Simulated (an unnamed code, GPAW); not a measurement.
# Ba2SrP2 (model structure) sheet: optical absorption

A sheet has no bulk dielectric constant, so the results for Ba2SrP2 (model structure) are given per area. The structure is a model built here, which may or may not match a known phase. The cell is first relaxed with the unnamed code.

Method: DFT, LDA, plane-wave PAW (GPAW data sets), scalar-relativistic, RPA, optical limit, in GPAW 26.7.0.

## 1. The starting structure

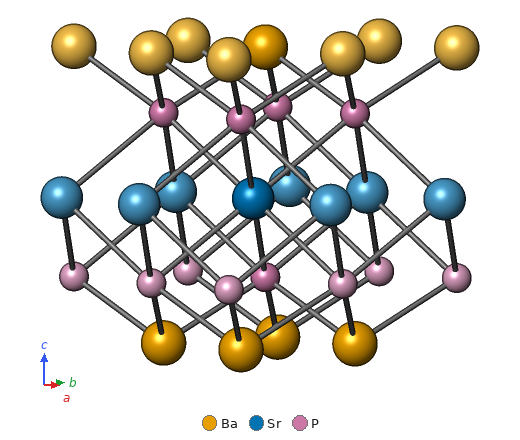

Start, viewed from the side, with the c axis up; barium orange, strontium blue, phosphorus pink. Some periodic images of atoms are drawn too.

The cell holds 5 atoms: 2 Ba, 1 Sr and 2 P. Its edges and angles: a = 4.263 Å, b = 4.263 Å, c = 36.834 Å, α = 90.0°, β = 90.0°, γ = 120.0°. All N replaced by P in a single layer of Ba2SrN2. Vacuum lies along c. The height across the vacuum is the one that the program set for its solve, not the one typed.

## 2. Relaxation

Spectra hang on bond lengths, so the cell is first brought to its minimum.

This step: DFT, LDA, plane-wave PAW, default files, scalar-relativistic, relaxation (unnamed code).

Contents of input.yaml:

```yaml
crystal:
  lattice:
    - [4.26264815, 0.0, 0.0]
    - [-2.13132408, 3.69156159, 0.0]
    - [0.0, 0.0, 22.00948249]
  atoms:
    - { symbol: Ba, position: [0.0, 0.0, 0.35194578] }
    - { symbol: Ba, position: [0.33333333, 0.66666667, 0.64805422] }
    - { symbol: Sr, position: [0.66666667, 0.33333333, 0.5] }
    - { symbol: P, position: [0.0, 0.0, 0.58364495] }
    - { symbol: P, position: [0.33333333, 0.66666667, 0.41635505] }
  periodic: [true, true, false]
kpoints:
  mp_grid: { grid: [6, 6, 1] }
scf:
  occupations: { method: fermi_dirac, width: 0.05 }
hamiltonian:
  xc: lda
output:
  forces: true
  stress: true
  write_density: true
  write_potential: true
  elf: true
  volumetric_format: npy
relax:
  f_tol: 0.02
  max_steps: 50
  cell: {}
```

Started as:

```console
$ dft run input.yaml --threads 1 --pin off --max-ram 4096MiB --backend cpu --events-out ev --progress --plain --runs-dir out
```

Numbers of over 12 decimals in the logs are rounded to 6 here.

What it wrote:

```text
Warning: crystal.periodic: the lattice vector that does not repeat stood 0.000° off the slab's normal, 22.009 Å along it as the deck builds it. The run solves the slab on a vector along the normal, 36.834 Å long, with every atom where it was (on the deck's vector they left 15.49 Å outside them, and the widest stretch free of ions among them is 1.84 Å). A fractional position that the run reports is one of the run's ce [...]
crystal.periodic: the lattice vector that does not repeat stood 0.000° off the slab's normal, 22.009 Å along it as the deck builds it. The run solves the slab on a vector along the normal, 36.834 Å long, with every atom where it was (on the deck's vector they left 15.49 Å outside them, and the widest stretch free of ions among them is 1.84 Å). A fractional position that the run reports is one of the run's cell, which [...]
Engine: dft, aarch64-unknown-linux-gnu
Pseudopotentials: kind: paw
Pseudopotential: Ba, paw, valence charge 10, recommended cutoff 420 eV (normal), Ba.paw
Pseudopotential: Sr, paw, valence charge 10, recommended cutoff 420 eV (normal), Sr.paw
Pseudopotential: P, paw, valence charge 5, recommended cutoff 420 eV (normal), P.paw
Functional definition: SPW92
  exchange = slater_x
  correlation = pw_c
Crystal: 5 atoms, lattice volume = 579.620 Å³
Basis set: ecut = 420 eV, 11289 PW (Γ)
Bands: 25, of which v1, the nominal top of the filled ones, is band 20 counted from 1 (19 counted from 0)
Symmetry: 12 space group operations
Space group: P-3m1 (ITA 164), of the structure as read, at distance tolerance 8.3e-5 Å
k-points: 7 of 36
Non-local potential: Ba, projectors of the file, l = 0: 3, l = 1: 2, l = 2: 2, l = 3: 2
Non-local potential: Sr, projectors of the file, l = 0: 3, l = 1: 2, l = 2: 2
Non-local potential: P, projectors of the file, l = 0: 2, l = 1: 2, l = 2: 2
PAW form: soft (Blöchl's): semilocal exchange-correlation on the pseudo side does not see the compensation charge
PAW frozen core: Ba, regenerated for the run's functional, and the local potential with it (the file was generated under x = pbe(κ = 0.804, μ = 0.219515), c = pbe(β = 0.066725))
PAW frozen core: Sr, regenerated for the run's functional, and the local potential with it (the file was generated under x = pbe(κ = 0.804, μ = 0.219515), c = pbe(β = 0.066725))
PAW frozen core: P, regenerated for the run's functional, and the local potential with it (the file was generated under x = pbe(κ = 0.804, μ = 0.219515), c = pbe(β = 0.066725))
PAW one-centre angular grid: Ba, 194 points (default); XC on 64 Gauss nodes
PAW one-centre angular grid: Sr, 110 points (default); XC on 64 Gauss nodes
PAW one-centre angular grid: P, 110 points (default); XC on 64 Gauss nodes
Initial density: superposition of atomic densities (neutral atoms: chi_scale 0, normalization atom), corrected by the library's trained network
Initial wavefunctions: pseudopotential atomic-orbital guess
Functional: x = slater, c = lda
SCF iter   1: F=—  HF=-16459.484900 eV  |F-HF|=—  |Δ(HF+E_count)|=         —  Δρ=3.15e-3  dr2=3.77e-1  ethr=1.77e-3  ⟨swp⟩=17.3  Hψ=1654  notcnv=0
preconditioner: auto → LDOS  [insulator: Δε(μ)=0.164 eV  Ē_g=10.161 eV  σ=0.050 eV  W_gap=0.54  n_scr=50 (ndim 8)  ℏωp=9.0 eV  f_vac=0.677  D(μ)=0.99/eV (n_scr^D=6)  ε∞_Penn≈1.8  β→1.0]
SCF iter   2: F=—  HF=-16459.582953 eV  |F-HF|=—  |Δ(HF+E_count)|=   9.81e-2  Δρ=3.72e-3  dr2=1.15e0  ethr=9.44e-4  ⟨swp⟩=4.9  Hψ=431  notcnv=0  defer=2  recentre
preconditioner: auto → Resta (q_TF=auto, 1.747 Å⁻¹)  ε∞=1.8  [insulator: Δε(μ)=0.524 eV  Ē_g=10.380 eV  σ=0.050 eV  W_gap=0.98  n_scr=50 (ndim 8)  ℏωp=9.0 eV  f_vac=0.694  D(μ)=0.03/eV (n_scr^D=0)  ε∞_Penn≈1.8  vacuum switching on, ρ_ref=7.8e-3 e/Å³  β→0.5]
SCF iter   3: F=—  HF=-16459.444926 eV  |F-HF|=—  |Δ(HF+E_count)|=   1.38e-1  Δρ=1.12e-3  dr2=2.86e-2  ethr=9.44e-4  ⟨swp⟩=4.1  Hψ=312  notcnv=0  defer=2
SCF iter   4: F=—  HF=-16459.443909 eV  |F-HF|=—  |Δ(HF+E_count)|=   1.02e-3  Δρ=2.58e-4  dr2=3.55e-3  ethr=7.15e-5  ⟨swp⟩=3.0  Hψ=296  notcnv=0  defer=2
SCF iter   5: F=—  HF=-16459.443632 eV  |F-HF|=—  |Δ(HF+E_count)|=   2.76e-4  Δρ=1.07e-4  dr2=3.09e-4  ethr=8.88e-6  ⟨swp⟩=2.3  Hψ=295  notcnv=0  defer=2
SCF iter   6: F=—  HF=-16459.443616 eV  |F-HF|=—  |Δ(HF+E_count)|=   1.67e-5  Δρ=3.47e-5  dr2=1.19e-5  ethr=7.73e-7  ⟨swp⟩=2.4  Hψ=279  notcnv=0  defer=2
SCF iter   7: F=—  HF=-16459.443301 eV  |F-HF|=—  |Δ(HF+E_count)|=   3.15e-4  Δρ=1.49e-5  dr2=2.02e-6  ethr=2.96e-8  ⟨swp⟩=3.0  Hψ=348  notcnv=0  defer=2
SCF iter   8: F=-16459.443301 eV  HF=-16459.443301 eV  |F-HF|=4.46e-8  |Δ(HF+E_count)|=   7.22e-7  Δρ=2.73e-6  dr2=5.22e-8  ethr=2.50e-10  ⟨swp⟩=12.7  Hψ=1920  notcnv=0
SCF 1 converged in 8 iterations: F = -16459.443301 eV  dr2 = 5.22e-8
  greatest PAW one-centre occupation: 0.987 electrons in one spin orbital (limit 2), on the Sr atom at site 2 (counted from 0), in its partial waves of l = 0
relax step   1: F+E_penalty+E_count = -16459.44330130 eV  Δ(F+E_penalty+E_count) = +0.000e0 eV  max|allowed force component| = 9.509e-1 eV/Å  Δτ_max = 0.0000 Å  P = +6.063 N/m  Ω = 579.620 Å³  fix = [c, alpha, beta]  reactions: c +0.000 N/m  (8 SCF iters, dr2 threshold 1.00e-7 eV, accepted)
Crystal: 5 atoms, lattice volume = 604.531 Å³
Basis set: ecut = 420 eV, 11913 PW (Γ)
Initial density: handed on by an earlier stage of this run
Initial wavefunctions: those handed on with the density
SCF iter   1: F=—  HF=-16459.875005 eV  |F-HF|=—  |Δ(HF+E_count)|=         —  Δρ=7.21e-3  dr2=3.48e0  ethr=3.10e-3  ⟨swp⟩=11.3  Hψ=1207  notcnv=0
preconditioner: auto → LDOS  [metal: Δε(μ)=0.057 eV  Ē_g=8.231 eV  σ=0.050 eV  W_gap=0.28  n_scr=50 (ndim 8)  ℏωp=8.0 eV  f_vac=0.670  D(μ)=6.83/eV (n_scr^D=16)  β→1.0]
SCF iter   2: F=—  HF=-16459.666840 eV  |F-HF|=—  |Δ(HF+E_count)|=   2.08e-1  Δρ=2.69e-3  dr2=1.08e-1  ethr=3.10e-3  ⟨swp⟩=4.4  Hψ=386  notcnv=0
SCF iter   3: F=—  HF=-16459.672966 eV  |F-HF|=—  |Δ(HF+E_count)|=   6.13e-3  Δρ=2.06e-3  dr2=1.61e-1  ethr=2.70e-4  ⟨swp⟩=4.1  Hψ=457  notcnv=0
SCF iter   4: F=—  HF=-16459.651093 eV  |F-HF|=—  |Δ(HF+E_count)|=   2.19e-2  Δρ=8.09e-4  dr2=5.92e-2  ethr=2.70e-4  ⟨swp⟩=4.0  Hψ=361  notcnv=0
SCF iter   5: F=—  HF=-16459.645648 eV  |F-HF|=—  |Δ(HF+E_count)|=   5.44e-3  Δρ=2.34e-4  dr2=4.94e-3  ethr=1.48e-4  ⟨swp⟩=2.1  Hψ=221  notcnv=0
SCF iter   6: F=—  HF=-16459.645484 eV  |F-HF|=—  |Δ(HF+E_count)|=   1.65e-4  Δρ=4.41e-5  dr2=1.66e-4  ethr=1.23e-5  ⟨swp⟩=2.6  Hψ=267  notcnv=0
SCF iter   7: F=—  HF=-16459.645142 eV  |F-HF|=—  |Δ(HF+E_count)|=   3.42e-4  Δρ=1.72e-5  dr2=2.74e-5  ethr=4.15e-7  ⟨swp⟩=2.9  Hψ=263  notcnv=0
[...]
relax step   4: F+E_penalty+E_count = -16459.76651254 eV  Δ(F+E_penalty+E_count) = -1.575e-2 eV  max|allowed force component| = 2.417e-1 eV/Å  Δτ_max = 0.0994 Å  P = +0.213 N/m  Ω = 646.835 Å³  energy of the carried Pulay correction = -1.355e-3 eV  fix = [c, alpha, beta]  reactions: c +0.000 N/m  (9 SCF iters, dr2 threshold 5.00e-7 eV, accepted)
[...]
relax step   5: F+E_penalty+E_count = -16459.78732198 eV  Δ(F+E_penalty+E_count) = -2.081e-2 eV  max|allowed force component| = 2.152e-2 eV/Å  Δτ_max = 0.0834 Å  P = +0.065 N/m  Ω = 655.959 Å³  energy of the carried Pulay correction = -1.528e-3 eV  fix = [c, alpha, beta]  reactions: c +0.000 N/m  (8 SCF iters, dr2 threshold 5.00e-7 eV, accepted)
[...]
relax step   6: F+E_penalty+E_count = -16459.78752338 eV  Δ(F+E_penalty+E_count) = -2.014e-4 eV  max|allowed force component| = 1.795e-3 eV/Å  Δτ_max = 0.0096 Å  P = +0.014 N/m  Ω = 657.782 Å³  energy of the carried Pulay correction = -1.562e-3 eV  fix = [c, alpha, beta]  reactions: c +0.000 N/m  (7 SCF iters, dr2 threshold 2.90e-8 eV, accepted)
[...]
relax step   7: F+E_penalty+E_count = -16459.79155339 eV  Δ(F+E_penalty+E_count) = -4.030e-3 eV  max|allowed force component| = 1.668e-3 eV/Å  Δτ_max = 0.0000 Å  P = +0.062 N/m  Ω = 657.782 Å³  fix = [c, alpha, beta]  reactions: c +0.000 N/m  stress off target by 6.23e-2 N/m on what of the cell is left free  SCF on the basis re-selected at this cell (its energy is not comparable with the rows above)  (7 SCF iters)
[...]
relax step   8: F+E_penalty+E_count = -16459.79162665 eV  Δ(F+E_penalty+E_count) = -7.326e-5 eV  max|allowed force component| = 1.209e-3 eV/Å  Δτ_max = 0.0066 Å  P = +0.005 N/m  Ω = 659.695 Å³  energy of the carried Pulay correction = -3.371e-5 eV  fix = [c, alpha, beta]  reactions: c +0.000 N/m  (7 SCF iters, dr2 threshold 3.56e-9 eV, accepted)
iter 1 solved again at ethr=8.41e-6 eV; its pass at ethr=3.10e-3 eV (dr2=3.36e-3 eV) is discarded
SCF iter   1: F=—  HF=-16459.791610 eV  |F-HF|=—  |Δ(HF+E_count)|=         —  Δρ=3.78e-6  dr2=1.22e-7  ethr=8.41e-6  ⟨swp⟩=4.0  Hψ=1985  notcnv=0
eigensolver tolerance schedule: the retry pair's looser diagonalisation over-reported the residual by 27477.00 of it (diagonalisation noise at an unbounded share of the residual, at the tolerance the schedule requests for it); recorded, not acted on — ethr = c·dr2/N_el stays at c = 1.0e-1
preconditioner: auto → LDOS  [insulator: Δε(μ)=0.287 eV  Ē_g=8.571 eV  σ=0.050 eV  W_gap=0.74  n_scr=62 (ndim 8)  ℏωp=7.7 eV  f_vac=0.697  D(μ)=0.50/eV (n_scr^D=4)  ε∞_Penn≈1.8  β→1.0]
SCF iter   2: F=—  HF=-16459.791659 eV  |F-HF|=—  |Δ(HF+E_count)|=   4.88e-5  Δρ=4.13e-6  dr2=2.44e-7  ethr=3.06e-10  ⟨swp⟩=5.6  Hψ=700  notcnv=0
SCF iter   3: F=—  HF=-16459.791659 eV  |F-HF|=—  |Δ(HF+E_count)|=   6.64e-8  Δρ=2.01e-6  dr2=3.35e-8  ethr=3.06e-10  ⟨swp⟩=2.0  Hψ=313  notcnv=0
SCF iter   4: F=—  HF=-16459.791659 eV  |F-HF|=—  |Δ(HF+E_count)|=   9.92e-8  Δρ=1.33e-6  dr2=1.89e-8  ethr=8.38e-11  ⟨swp⟩=1.9  Hψ=204  notcnv=0
SCF iter   5: F=—  HF=-16459.791659 eV  |F-HF|=—  |Δ(HF+E_count)|=   7.06e-8  Δρ=9.01e-7  dr2=7.75e-9  ethr=4.73e-11  ⟨swp⟩=1.9  Hψ=236  notcnv=0
SCF iter   6: F=—  HF=-16459.791659 eV  |F-HF|=—  |Δ(HF+E_count)|=   1.58e-8  Δρ=1.83e-7  dr2=4.33e-10  ethr=1.94e-11  ⟨swp⟩=3.0  Hψ=342  notcnv=0
SCF iter   7: F=—  HF=-16459.791659 eV  |F-HF|=—  |Δ(HF+E_count)|=  1.56e-10  Δρ=7.10e-8  dr2=4.85e-11  ethr=1.08e-12  ⟨swp⟩=3.1  Hψ=334  notcnv=0
SCF iter   8: F=-16459.791659 eV  HF=-16459.791659 eV  |F-HF|=2.18e-11  |Δ(HF+E_count)|=  5.46e-11  Δρ=1.41e-8  dr2=2.31e-12  ethr=1.00e-12  ⟨swp⟩=13.3  Hψ=1279  notcnv=0
SCF 9 converged in 8 iterations: F = -16459.791659 eV  dr2 = 2.31e-12
relax step   9: F+E_penalty+E_count = -16459.79165873 eV  Δ(F+E_penalty+E_count) = -3.208e-5 eV  max|allowed force component| = 1.218e-3 eV/Å  Δτ_max = 0.0000 Å  P = +0.005 N/m  Ω = 659.695 Å³  fix = [c, alpha, beta]  reactions: c +0.000 N/m  stress off target by 5.29e-3 N/m on what of the cell is left free  SCF on the basis re-selected at this cell (its energy is not comparable with the rows above)  (8 SCF iters)
basis re-selected at this cell: Δ(F+E_penalty+E_count) = -3.208e-5 eV, ΔP = +0.000 N/m vs the last step (what re-selecting the basis moved, of the pressure what is left beyond the Pulay correction that the steps carried, after the strain that the cell walked since its last selection, with what the two solves' SCF thresholds leave and, on support functions, any second-order correction that the steps lacked; it is no m [...]
WARN: The output density's exchange-correlation potential varies sharply where the density is thin. Do not read a vacuum level from v_tot or v_xc, or from such a field of the output density. On a cell that repeats whose density bears no net charge and no dipole along the vacuum's axis use v_es (v_loc + v_h of the components); under efield.dipole_correction with no amplitude use v_es + v_field, which holds any externa [...]
SCF converged after 8 iterations
Free energy (F): -16459.791659 eV
Harris-Foulkes:  -16459.791659 eV  (|F-HF|=2.18e-11)
Internal energy: -16459.785667 eV  (E = F + TS)
E sigma→0 (E₀):  -16459.788663 eV
Entropy (-TS):   -0.005992 eV (-1.198 meV/atom)
Fermi energy:    -1.857260 eV
--- Per-component energies (eV) ---
  E_band       = -540.051751
  E_kinetic    = 725.315827
  E_local      = -52761.580839  (includes V_loc(G=0)·N_el)
  E_nonlocal   = 398.376521
  E_hartree    = 25895.599958
  E_xc         = -627.960768
  E_vxc        = -555.666390  (∫ρ·V_xc dr)
  E_paw        = -13793.113371  (= ΣΔE_a)
  E_vpaw       = -137.696997  (= ΣTr[D̂ρ^β])
  E_aug_tail   = -0.000000  (compensation charges beyond the density's cutoff)
  E_ewald      = 23702.483136
  E_core_change = 1.093870  (= ΣΔE_core)
  E_smearing   = -0.005992  (= −TS)
  E_closure    = 0.000000  (closes the sum)
  Σ components = -16459.791659   (vs F -16459.791659, Δ=0.00e0)
--- Forces (eV/Å), atoms counted from 1 ---
  atom   1  Ba    -0.00000000    -0.00000000     0.00045365
  atom   2  Ba     0.00000000     0.00000000    -0.00045365
  atom   3  Sr     0.00000000     0.00000000     0.00000000
  atom   4  P      0.00000000     0.00000000     0.00121827
  atom   5  P     -0.00000000     0.00000000    -0.00121827
  max |Σ_I F_I| component: 2.89e-18 eV/Å
--- 2D stress c σ (N/m, compression-positive) ---
        0.005287       0.000000       0.000000
       -0.000000       0.005287      -0.000000
        0.000000      -0.000000       0.000000
  P = ½ c Tr σ = 0.0053 N/m
--- Band table (eV; the first three rows and the last of 7) ---
  k-point 0: bands = [... 16 lower, -2.6498, -2.6498, -2.2126, -2.2126, -1.8032, -1.5391, 0.0020, 0.1229, ... 1 higher]
  k-point 1: bands = [... 16 lower, -2.7787, -2.5421, -2.2808, -2.1696, -1.4119, -1.3479, 0.3047, 0.3342, ... 1 higher]
  k-point 2: bands = [... 16 lower, -2.7370, -2.3711, -2.1268, -2.1257, -0.9227, -0.8836, -0.1918, 0.4082, ... 1 higher]
  k-point 6: bands = [... 16 lower, -2.6570, -2.4847, -2.2319, -2.2319, -0.2677, -0.1983, 0.0851, 0.0851, ... 1 higher]
  the weakly bound empty levels are not read free of the cell's end (no_gap_told)
--- Relaxed structure (7 steps of the walk, 7 accepted, 2 SCFs on fresh bases) ---
  F+E_penalty+E_count = -16459.79165873 eV   max|allowed force component| = 1.218e-3 eV/Å   (the final SCF, on the basis selected at the relaxed cell)
  cell:  # Å, volume = 659.6952 Å³
    - [4.547572, 3.0797077644405593e-9, 0]
    - [-2.273786, 3.938313, 0]
    - [0, 0, 36.834387]
  atoms:
    - { symbol: Ba, position: [6.6919997951936e-19, -1.0767630318922906e-17, 0.212109] }
    - { symbol: Ba, position: [0.333333, 0.666667, 0.385417] }
    - { symbol: Sr, position: [0.666667, 0.333333, 0.298763] }
    - { symbol: P, position: [-4.871318227184499e-19, -1.1345796219363638e-17, 0.347423] }
    - { symbol: P, position: [0.333333, 0.666667, 0.250102] }
```

Run time: 1.7 min. Hardware: 1 thread of Arm Neoverse V1, shared host; peak memory 0.63 GiB.

With the open boundary the program solves in a cell lengthened to 36.8 Å along the normal; volumes below are of that cell.

Step by step:

| step | energy less that of the first step (eV) | largest force component (eV/Å) | volume (Å³) |
| --- | --- | --- | --- |
| 1 | 0.0000 | 0.9509 | 579.62 |
| 2 | -0.2018 | 0.5277 | 604.53 |
| 3 | -0.3075 | 0.2218 | 625.53 |
| 4 | -0.3232 | 0.2417 | 646.83 |
| 5 | -0.3440 | 0.0215 | 655.96 |
| 6 | -0.3442 | 0.0018 | 657.78 |
| 7* | -0.3483 | 0.0017 | 657.78 |
| 8 | -0.3483 | 0.0012 | 659.70 |
| 9* | -0.3484 | 0.0012 | 659.70 |

Relaxation steps marked * repeat the geometry before them on a plane-wave basis chosen anew for their cell, so energy and pressure can jump there.

The run keeps the 12 symmetry operations that it works with, so distortions that break them were not tested.

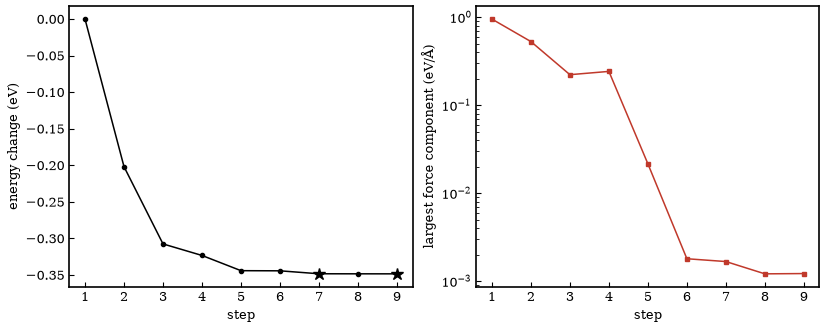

Energy and largest force along the relaxation. Stars mark steps on a basis chosen anew.

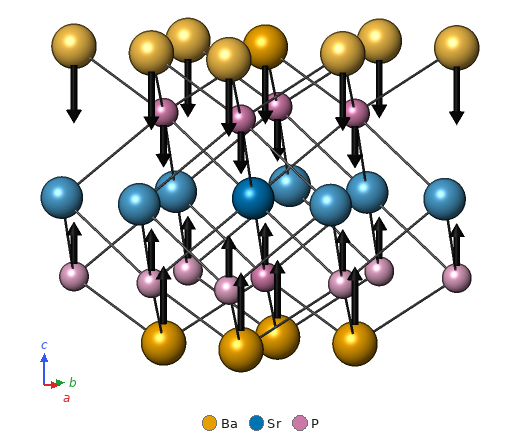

Displacements in the relaxation, exaggerated, measured against the changing cell; the longest in the cell stands for 0.07 Å. Some periodic images of atoms are drawn too.

| cell as run | before | after | change |
| --- | --- | --- | --- |
| a (Å) | 4.263 | 4.548 | +6.7 % |
| b (Å) | 4.263 | 4.548 | +6.7 % |

The atoms that moved most (Å, along periodic axes as changes of fractional coordinates times the final cell, across vacuum about the mean position):

| atom | dx | dy | dz | length |
| --- | --- | --- | --- | --- |
| Ba1 | 0.000 | 0.000 | 0.067 | 0.067 |
| Ba2 | 0.000 | 0.000 | -0.067 | 0.067 |
| P5 | 0.000 | 0.000 | 0.049 | 0.049 |
| P4 | 0.000 | 0.000 | -0.049 | 0.049 |

Final coordinates:

```
Ba Sr P
1.0
     4.54757    0.00000    0.00000
    -2.27379    3.93831    0.00000
     0.00000    0.00000   36.83439
Ba Sr P
2 1 2
Direct
  0.00000 0.00000 0.21211
  0.33333 0.66667 0.38542
  0.66667 0.33333 0.29876
  0.00000 0.00000 0.34742
  0.33333 0.66667 0.25010
```

The relaxation ends with a largest force component of 0.0012 eV/Å.

(Continued in part 2 of 2.)

[Machine, clock and banner lines and Python warnings are left out of the logs.]

[Logs are printed without paths, hosts, clocks, repeated set-up lines and the standing remarks that a program may print on its own settings, such as how far it seeks lower states.]

[Hosts, paths, dates, database ids (printed as entryN), source tags and the programs' standing remarks are cut or masked in the printed files.]
